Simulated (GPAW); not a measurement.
# CdS (Hawleyite): what the settings do to the optical spectrum

Aim: to see which settings the spectrum of CdS (Hawleyite) depends on, and what each costs.

Main program and level: GPAW 26.7.0; DFT, LDA, plane-wave PAW (GPAW data sets), scalar-relativistic, RPA, optical limit.

### 1. The starting structure

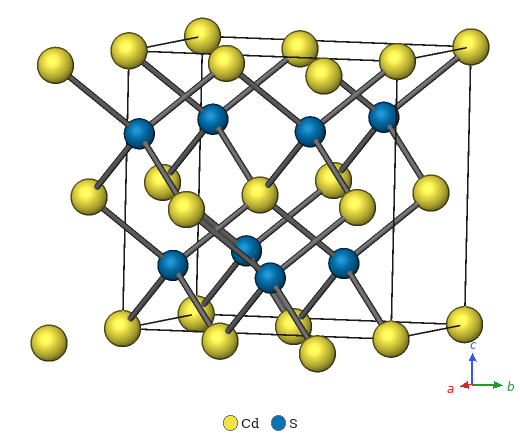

The cell as given, slightly off an axis (cadmium yellow, sulfur blue). 2×1×1 cells are drawn. This picture shows the conventional cell, with its axes. Bonds to atoms that aren't drawn are left out. Some periodic images of atoms are drawn too.

### 2. Ground state

The self-consistent density comes first; it also tells whether there is a gap, which decides the occupations and the need for a Drude term.

This step: DFT, LDA, plane-wave PAW (GPAW data sets), scalar-relativistic, ground state (GPAW 26.7.0).

gs.py reads:

```python
from ase import Atoms
from ase.dft.bandgap import bandgap
from gpaw import GPAW, PW, FermiDirac

atoms = Atoms(['Cd', 'S'],
              cell=[[0.000000000000, 2.916500000000, 2.916500000000],
                    [2.916500000000, 0.000000000000, 2.916500000000],
                    [2.916500000000, 2.916500000000, 0.000000000000]],
              scaled_positions=[[0.000000000000, 0.000000000000, 0.000000000000],
                                [0.750000000000, 0.750000000000, 0.750000000000]],
              pbc=[True, True, True])
atoms.calc = GPAW(mode=PW(500), xc='LDA', kpts={'size': (7, 7, 7), 'gamma': True},
                  occupations=FermiDirac(0.05), maxiter=150, txt='gs.txt')
print('energy (eV)', atoms.get_potential_energy())
print('Fermi level (eV)', atoms.calc.get_fermi_level())
print('valence electrons', atoms.calc.get_number_of_electrons())
print('gap (eV)', bandgap(atoms.calc, output=None)[0])
print('direct gap (eV)', bandgap(atoms.calc, direct=True, output=None)[0])
atoms.calc.write('gs.gpw')
```

Started as:

```bash
$ OMP_NUM_THREADS=1 python gs.py
```

Numbers of over 12 decimals in the logs are rounded to 6 here.

The log of the run:

```text
__  _  _
 | _ |_)|_||  |
 |__||  | ||/\| - 26.7.0

Versions:
  Python: 3.12.14
  ASE:    3.29.0
  Numpy:  2.5.5
  Scipy:  1.18.1
  Libxc:  7.0.0

Input parameters:
  mode=PW(ecut=500.0),
  kpts=MonkhorstPack(size=(7, 7, 7), gamma=True),
  maxiter=150,
  occupations=Occupations(name='fermi-dirac', width=0.05, fixmagmom=False),
  xc=XC(name='LDA')

Diagonalizing LCAO Hamiltonian
Converting LCAO to pw mode

[...]
|          1 |        -4.402 |     2.000 |
|          2 |        -4.402 |     2.000 |
[...]
|         11 |         9.628 |     0.000 |
|         12 |         9.628 |     0.000 |

Gap: 0.847 eV
Transition (v -> c):
  (s=0, k=0, n=8, [0.00, 0.00, 0.00]) -> (s=0, k=0, n=9, [0.00, 0.00, 0.00])
No difference between direct/indirect transitions

--- standard output ---
energy (eV) -7.599107
Fermi level (eV) 3.783677
valence electrons 18.0
gap (eV) 0.846873
direct gap (eV) 0.846873
[key lines of the parts left out:]
Converged in 8 steps
Free energy:      -7.599108
dipole moment: (-16.572760, -16.572760, -16.572760)  # |e|*Ang
```

Wall time 7.5 s (1 thread of Arm Neoverse V1, shared host); peak memory 0.16 GiB.

Numbers from this step:

- energy: -7.599 eV
- Fermi energy: 3.784 eV
- gap on the k-mesh: 0.8469 eV
- direct gap on the mesh: 0.8469 eV
- electrons: 18

There is a gap, 0.85 eV on this mesh (points off the mesh can give less), so no carriers' term is needed.

### 3. Bands for the response

At the fixed density, many empty bands are solved on the mesh of the response, since the spectrum sums over them.

This step: DFT, LDA, plane-wave PAW (GPAW data sets), scalar-relativistic, bands at fixed density (GPAW 26.7.0).

nscf.py reads:

```python
from ase.dft.bandgap import bandgap
from gpaw import GPAW, FermiDirac

calc = GPAW('gs.gpw').fixed_density(kpts={'size': (11, 11, 11), 'gamma': True}, nbands=41, convergence={'bands': 35},
                                    occupations=FermiDirac(0.001), txt='nscf.txt')
print('gap (eV)', bandgap(calc, output=None)[0])
print('direct gap (eV)', bandgap(calc, direct=True, output=None)[0])
print('top band over the Fermi level (eV)', min(calc.get_eigenvalues(kpt=k)[34] for k in range(len(calc.get_ibz_k_points()))) - calc.get_fermi_level())
calc.write('full.gpw', mode='all')
```

Started as:

```bash
$ OMP_NUM_THREADS=1 python nscf.py
```

The log of the run:

```text
Diagonalizing LCAO Hamiltonian
Converting LCAO to pw mode
convergence criteria:
- Maximum integral of absolute [eigenst]ate change: 4e-08 eV^2 / valence electron
maximum number of iterations: 150

SCF iterations
|iter     |      energy | eigst |  dens |
|iter:   1||             | +3.58 |       |
|iter:   2||             | +2.03 |       |
|iter:   3||             | +1.00 |       |
[...]
|iter:  14||             | -6.83 |       |
|iter:  15||             | -7.37 |       |
|iter:  16||             | -7.78c|       |
SCF steps: 16
  __  _  _
 | _ |_)|_||  |
 |__||  | ||/\| - 26.7.0

Versions:
  Python: 3.12.14
  ASE:    3.29.0
  Numpy:  2.5.5
  Scipy:  1.18.1
  Libxc:  7.0.0

Input parameters:
  mode=PW(ecut=500.0),
  convergence={'bands': 35},
  gpts=array([24, 24, 24]),
  kpts=MonkhorstPack(size=(11, 11, 11), gamma=True),
  maxiter=150,
  nbands=41,
  occupations=Occupations(name='fermi-dirac', width=0.001, fixmagmom=False),
  parallel={},
  xc=XC(name='LDA')

--- standard output ---
gap (eV) 0.846873
direct gap (eV) 0.846873
top band over the Fermi level (eV) 31.174387
```

Run time: 96 s. Hardware: 1 thread; peak memory 0.22 GiB.

### 4. Dielectric function, RPA

Local fields let the induced charge screen the field inside the cell, which as a rule lowers ε, most along directions where the density is uneven.

This step: DFT, LDA, plane-wave PAW (GPAW data sets), scalar-relativistic, RPA, optical limit (GPAW 26.7.0).

df.py reads:

```python
from gpaw.response.df import DielectricFunction

df = DielectricFunction('full.gpw', frequencies={'type': 'nonlinear', 'domega0': 0.03, 'omega2': 8},
                        ecut=50,
                        eta=0.2,
                        nbands=35,
                        txt='df.txt')
for direction in ['x']:
    df.get_dielectric_function(xc='RPA', direction=direction, filename=f'df_{direction}.csv')
```

Started as:

```bash
$ OMP_NUM_THREADS=1 python df.py
```

The log of the run:

```text
Using integrator: PointIntegrator
NonLinearFrequencyDescriptor(from 0.000 to 49.084 eV, 463 points)
Nonperiodic BCs:  [False False False]
Using integrator: PointIntegrator
NonLinearFrequencyDescriptor(from 0.000 to 49.084 eV, 463 points)
Nonperiodic BCs:  [False False False]

Calculating chi0 body with:
    Ground state adapter containing:
    Number of spins: 1
    Number of kpoints: 1331
    Number of irreducible kpoints: 56
    Number of completely occupied states: 9
    Number of partially occupied states: 9

    Linear response parametrization:
    q_c: [0.0, 0.0, 0.0]
[...]
Calculating chi0 optical extensions with:
    Ground state adapter containing:
    Number of spins: 1
    Number of kpoints: 1331
    Number of irreducible kpoints: 56
    Number of completely occupied states: 9
    Number of partially occupied states: 9

    Linear response parametrization:
    Number of frequency points: 463
    Planewave cutoff: 50.0
    Number of bands: 35
    Number of planewaves: 51
    Broadening (eta): 0.2
Integrating chi0 head and wings.

Symmetries of q_c:
    Direct symmetries (Uq -> q): 24
    Indirect symmetries (TUq -> q): 24
In total 48 allowed symmetries.

56 groups of equivalent kpoints. 95.792637% reduction.

Integral kind: spectral function wings
```

Wall time 11 s (1 thread); peak memory 0.3 GiB.

Numbers from this step:

| Quantity | Value |
| --- | --- |
| electronic dielectric constant ε∞, mean over x, y and z (by symmetry where fewer were run) | 6.747 |

The Im ε, E ∥ x has structure finer than the step of the table below, so its rows give means over 1 eV, whole bins alone (the curve runs from 0 to 19.9 eV). Peaks (eV: height): 4.0: 5.32, 5.5: 6.74.

Sum at mesh points, not converged in k; values under the direct gap are tails of Lorentzian lines. The Im ε, E ∥ x by photon energy; means over each step:

| photon energy (eV) | Im ε, E ∥ x |
| --- | --- |
| 1 | 1.11 |
| 2 | 1.96 |
| 3 | 3.15 |
| 4 | 4.55 |
| 5 | 4.95 |
| 6 | 5.83 |
| 7 | 4.90 |
| 8 | 4.62 |
| 9 | 2.66 |
| 10 | 1.69 |
| 11 | 1.47 |
| 12 | 1.24 |
| 13 | 0.978 |
| 14 | 0.944 |
| 15 | 0.709 |
| 16 | 0.553 |
| 17 | 0.547 |
| 18 | 0.502 |
| 19 | 0.460 |

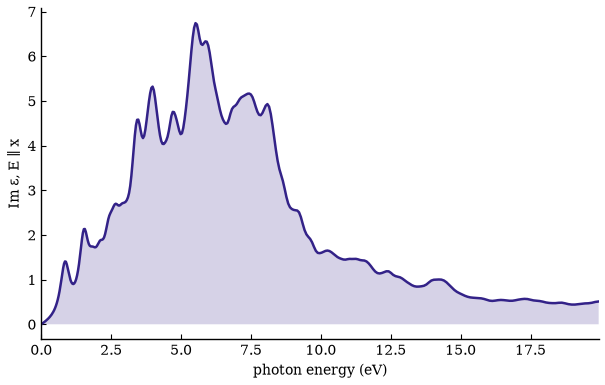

Im ε, E ∥ x against photon energy.

### 5. ALDA kernel

ALDA on top of RPA lets exchange and correlation respond too.

This step: DFT, LDA, plane-wave PAW (GPAW data sets), scalar-relativistic, linear-response TDDFT with the ALDA kernel, optical limit (GPAW 26.7.0).

df.py, as its differences from that of step 4:

```diff
@@ -8,2 +8,2 @@
 for direction in ['x']:
-    df.get_dielectric_function(xc='RPA', direction=direction, filename=f'df_{direction}.csv')
+    df.get_dielectric_function(xc='ALDA', direction=direction, filename=f'df_{direction}.csv')
```

Started as:

```bash
$ OMP_NUM_THREADS=1 python df.py
```

The log of the run:

```text
Using integrator: PointIntegrator
NonLinearFrequencyDescriptor(from 0.000 to 49.084 eV, 463 points)
Nonperiodic BCs:  [False False False]
Using integrator: PointIntegrator
NonLinearFrequencyDescriptor(from 0.000 to 49.084 eV, 463 points)
Nonperiodic BCs:  [False False False]

Calculating chi0 body with:
    Ground state adapter containing:
    Number of spins: 1
    Number of kpoints: 1331
    Number of irreducible kpoints: 56
    Number of completely occupied states: 9
    Number of partially occupied states: 9

    Linear response parametrization:
    q_c: [0.0, 0.0, 0.0]
[...]
Calculating chi0 optical extensions with:
    Ground state adapter containing:
    Number of spins: 1
    Number of kpoints: 1331
    Number of irreducible kpoints: 56
    Number of completely occupied states: 9
    Number of partially occupied states: 9

    Linear response parametrization:
    Number of frequency points: 463
    Planewave cutoff: 50.0
    Number of bands: 35
    Number of planewaves: 51
    Broadening (eta): 0.2
Integrating chi0 head and wings.

Symmetries of q_c:
    Direct symmetries (Uq -> q): 24
    Indirect symmetries (TUq -> q): 24
In total 48 allowed symmetries.

56 groups of equivalent kpoints. 95.792637% reduction.

Integral kind: spectral function wings
```

The job ended after 12 s (1 thread; peak memory 0.59 GiB).

This step gave:

```
electronic dielectric constant ε∞, mean over x, y and z (by symmetry where fewer were run) : 7.048
```

The Im ε has structure finer than the step of the table below, so its rows give means over 1 eV, whole bins alone (the curve runs from 0 to 19.9 eV). Peaks (eV: height): base run 4.0: 5.32, 5.5: 6.74; ALDA kernel 3.9: 5.75, 5.5: 7.12.

The runs together. Table of Im ε by photon energy; means over each step:

| photon energy (eV) | base run | ALDA kernel |
| --- | --- | --- |
| 1 | 1.11 | 1.16 |
| 2 | 1.96 | 2.10 |
| 3 | 3.15 | 3.45 |
| 4 | 4.55 | 4.92 |
| 5 | 4.95 | 5.36 |
| 6 | 5.83 | 6.04 |
| 7 | 4.90 | 5.15 |
| 8 | 4.62 | 4.70 |
| 9 | 2.66 | 2.64 |
| 10 | 1.69 | 1.73 |
| 11 | 1.47 | 1.53 |
| 12 | 1.24 | 1.25 |
| 13 | 0.978 | 0.945 |
| 14 | 0.944 | 0.947 |
| 15 | 0.709 | 0.682 |
| 16 | 0.553 | 0.551 |
| 17 | 0.547 | 0.551 |
| 18 | 0.502 | 0.494 |
| 19 | 0.460 | 0.457 |

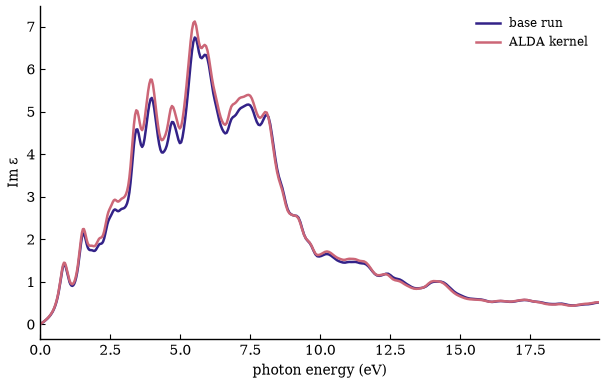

Im ε against photon energy.

ε∞ goes from 6.75 to 7.05, at about the same cost with the bands' step included (this step alone took 12 s, against 11 s).

### 6. Bootstrap kernel with scissors of 1.5 eV

A long-range kernel whose strength is iterated with ε.

This step: DFT, LDA, plane-wave PAW (GPAW data sets), scalar-relativistic, linear-response TDDFT with the bootstrap kernel, optical limit (GPAW 26.7.0).

df.py, as its differences from that of step 5:

```diff
@@ -6,4 +6,5 @@
                         nbands=35,
+                        eshift=1.5,
                         txt='df.txt')
 for direction in ['x']:
-    df.get_dielectric_function(xc='ALDA', direction=direction, filename=f'df_{direction}.csv')
+    df.get_dielectric_function(xc='Bootstrap', direction=direction, filename=f'df_{direction}.csv')
```

Started as:

```bash
$ OMP_NUM_THREADS=1 python df.py
```

The log of the run:

```text
Using integrator: PointIntegrator
NonLinearFrequencyDescriptor(from 0.000 to 49.084 eV, 463 points)
Nonperiodic BCs:  [False False False]
Using integrator: PointIntegrator
NonLinearFrequencyDescriptor(from 0.000 to 49.084 eV, 463 points)
Nonperiodic BCs:  [False False False]

Calculating chi0 body with:
    Ground state adapter containing:
    Number of spins: 1
    Number of kpoints: 1331
    Number of irreducible kpoints: 56
    Number of completely occupied states: 9
    Number of partially occupied states: 9

    Linear response parametrization:
    q_c: [0.0, 0.0, 0.0]
[...]
Calculating chi0 optical extensions with:
    Ground state adapter containing:
    Number of spins: 1
    Number of kpoints: 1331
    Number of irreducible kpoints: 56
    Number of completely occupied states: 9
    Number of partially occupied states: 9

    Linear response parametrization:
    Number of frequency points: 463
    Planewave cutoff: 50.0
    Number of bands: 35
    Number of planewaves: 51
    Broadening (eta): 0.2
Integrating chi0 head and wings.

Symmetries of q_c:
    Direct symmetries (Uq -> q): 24
    Indirect symmetries (TUq -> q): 24
In total 48 allowed symmetries.

56 groups of equivalent kpoints. 95.792637% reduction.

Integral kind: spectral function wings
```

Run time: 11 s. Hardware: 1 thread; peak memory 0.3 GiB.

Read-outs, printed or worked out from the files:

| Quantity | Value |
| --- | --- |
| electronic dielectric constant ε∞, mean over x, y and z (by symmetry where fewer were run) | 5.878 |
| main peak of Im epsilon, first axis | 6.939 eV |

The Im ε has structure finer than the step of the table below, so its rows give means over 1 eV, whole bins alone (the curve runs from 0 to 19.9 eV). Peaks (eV: height): base run 4.0: 5.32, 5.5: 6.74; bootstrap kernel with scissors of 1.5 eV 5.4: 6.90, 6.9: 7.78.

The runs together. Table of Im ε by photon energy; means over each step:

| photon energy (eV) | base run | bootstrap kernel with scissors of 1.5 eV |
| --- | --- | --- |
| 1 | 1.11 | 0.114 |
| 2 | 1.96 | 0.997 |
| 3 | 3.15 | 2.36 |
| 4 | 4.55 | 3.57 |
| 5 | 4.95 | 5.91 |
| 6 | 5.83 | 5.54 |
| 7 | 4.90 | 6.75 |
| 8 | 4.62 | 4.90 |
| 9 | 2.66 | 4.66 |
| 10 | 1.69 | 3.12 |
| 11 | 1.47 | 1.81 |
| 12 | 1.24 | 1.42 |
| 13 | 0.978 | 1.29 |
| 14 | 0.944 | 1.04 |
| 15 | 0.709 | 0.849 |
| 16 | 0.553 | 0.841 |
| 17 | 0.547 | 0.571 |
| 18 | 0.502 | 0.519 |
| 19 | 0.460 | 0.530 |

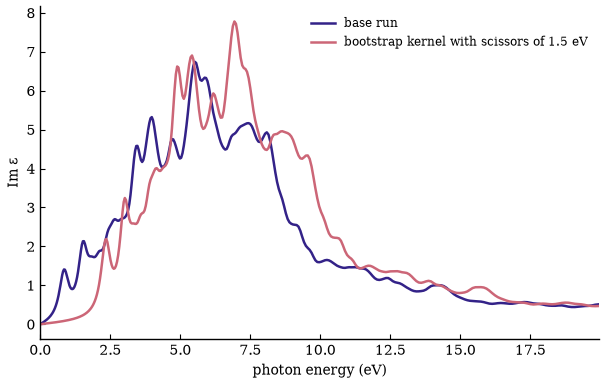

Im ε, plotted against photon energy.

ε∞ goes from 6.75 to 5.88, at about the same cost with the bands' step included (this step alone took 11 s, against 11 s). Kernel and scissors change together here, so their effects are mixed.

### 7. Fewer bands

The geometry of step 4 again, with the band count changed.

How many empty bands does the window need?

This step: DFT, LDA, plane-wave PAW (GPAW data sets), scalar-relativistic, RPA, optical limit (GPAW 26.7.0).

df.py reads:

```python
from gpaw.response.df import DielectricFunction

df = DielectricFunction('full.gpw', frequencies={'type': 'nonlinear', 'domega0': 0.03, 'omega2': 8},
                        ecut=50,
                        eta=0.2,
                        nbands=17,
                        txt='df.txt')
for direction in ['x']:
    df.get_dielectric_function(xc='RPA', direction=direction, filename=f'df_{direction}.csv')
```

Started as:

```bash
$ OMP_NUM_THREADS=1 python df.py
```

The log of the run:

```text
Using integrator: PointIntegrator
NonLinearFrequencyDescriptor(from 0.000 to 28.002 eV, 382 points)
Nonperiodic BCs:  [False False False]
Using integrator: PointIntegrator
NonLinearFrequencyDescriptor(from 0.000 to 28.002 eV, 382 points)
Nonperiodic BCs:  [False False False]

Calculating chi0 body with:
    Ground state adapter containing:
    Number of spins: 1
    Number of kpoints: 1331
    Number of irreducible kpoints: 56
    Number of completely occupied states: 9
    Number of partially occupied states: 9

    Linear response parametrization:
    q_c: [0.0, 0.0, 0.0]
[...]
Calculating chi0 optical extensions with:
    Ground state adapter containing:
    Number of spins: 1
    Number of kpoints: 1331
    Number of irreducible kpoints: 56
    Number of completely occupied states: 9
    Number of partially occupied states: 9

    Linear response parametrization:
    Number of frequency points: 382
    Planewave cutoff: 50.0
    Number of bands: 17
    Number of planewaves: 51
    Broadening (eta): 0.2
Integrating chi0 head and wings.

Symmetries of q_c:
    Direct symmetries (Uq -> q): 24
    Indirect symmetries (TUq -> q): 24
In total 48 allowed symmetries.

56 groups of equivalent kpoints. 95.792637% reduction.

Integral kind: spectral function wings
```

Elapsed: 5.8 s, on 1 thread; peak memory 0.28 GiB.

Read-outs, printed or worked out from the files:

- electronic dielectric constant ε∞, mean over x, y and z (by symmetry where fewer were run): 6.660

The runs together. Im ε against photon energy; read off at these points:

| photon energy (eV) | base run | fewer bands |
| --- | --- | --- |
| 0.0 | 0 | 0 |
| 1.0 | 1.09 | 1.09 |
| 2.0 | 1.77 | 1.76 |
| 3.0 | 2.74 | 2.73 |
| 4.0 | 5.28 | 5.27 |
| 5.0 | 4.26 | 4.22 |
| 5.5 | 6.71 | 6.58 |
| 6.0 | 6.15 | 5.94 |
| 7.0 | 4.94 | 4.66 |
| 7.4 | 5.16 | 4.90 |
| 8.0 | 4.86 | 4.71 |
| 9.0 | 2.57 | 2.65 |
| 10.0 | 1.60 | 1.65 |
| 11.0 | 1.46 | 1.51 |
| 12.0 | 1.16 | - |
| 13.0 | 0.982 | - |
| 14.0 | 0.989 | - |
| 15.0 | 0.683 | - |
| 16.0 | 0.535 | - |
| 17.0 | 0.543 | - |
| 18.0 | 0.497 | - |
| 19.0 | 0.442 | - |

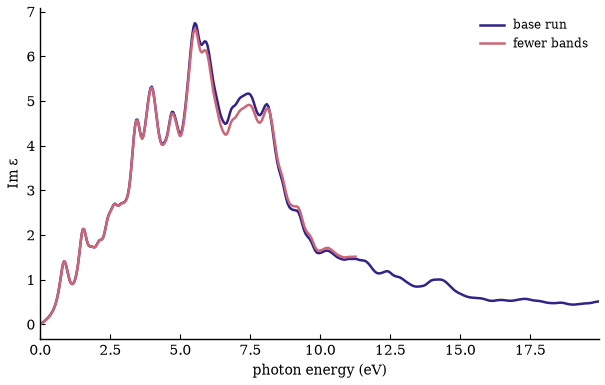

Im ε against photon energy.

ε∞ goes from 6.75 to 6.66, at about the same cost with the bands' step included (this step alone took 5.8 s, against 11 s).

### 8. The ladder

Times include the step that made the bands; memory is that of the last step alone.

Times are for 1 thread of Arm Neoverse V1, shared host. Results by setting:

| no. | run | electronic dielectric constant ε∞, mean over x, y and z (by symmetry where fewer were run) | time | memory (GiB) |
| --- | --- | --- | --- | --- |
| 1 | dielectric function, RPA | 6.747 | 1.8 min | 0.3 |
| 2 | ALDA kernel | 7.048 | 1.8 min | 0.59 |
| 3 | bootstrap kernel with scissors of 1.5 eV | 5.878 | 1.8 min | 0.3 |
| 4 | fewer bands | 6.660 | 1.7 min | 0.28 |

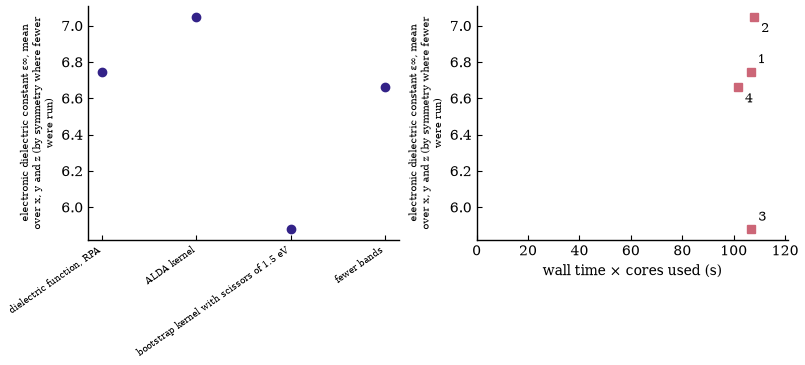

The series as plots; the last panel sets the first result against cost, with the runs numbered as in the table.

### 9. What came out

| Quantity | Value |
| --- | --- |
| electronic dielectric constant ε∞, mean over x, y and z (by symmetry where fewer were run) (RPA) | 6.75 |

**Reading.** ε∞ moves most in “bootstrap kernel with scissors of 1.5 eV” (-13 %), “ALDA kernel” (+4 %) and “fewer bands” (-1 %). On the mesh the gap is 0.85 eV and the least direct gap 0.85 eV. Across the runs of step 8 the electronic dielectric constant ε∞, mean over x, y and z (by symmetry where fewer were run) runs from 5.88 (bootstrap kernel with scissors of 1.5 eV) to 7.05 (ALDA kernel). In the base spectrum excitons and phonon-assisted transitions are missing; LDA gaps are as a rule too small, which pulls the onset down and ε∞ up. Long-range and bootstrap kernels model the attraction of electron and hole only roughly. In this version of GPAW the matrix elements of the optical limit are incomplete, which can lower ε − 1 by up to a tenth where first-row anions or d states rule, and shift it by more in d metals. In the base run the sum runs over mesh points 0.17 Å⁻¹ apart with no interpolation, so peaks are partly noise of the mesh; over so small a direct gap single mesh points weigh heavily, so ε∞, n and their changes from run to run can be far off.

[Machine, clock and banner lines and Python warnings are left out of the logs.]

[Logs are printed without paths, hosts, clocks, repeated set-up lines and the standing remarks that a program may print on its own settings, such as how far it seeks lower states.]

[Hosts, paths, dates, database ids (printed as entryN), source tags and the programs' standing remarks are cut or masked in the printed files.]
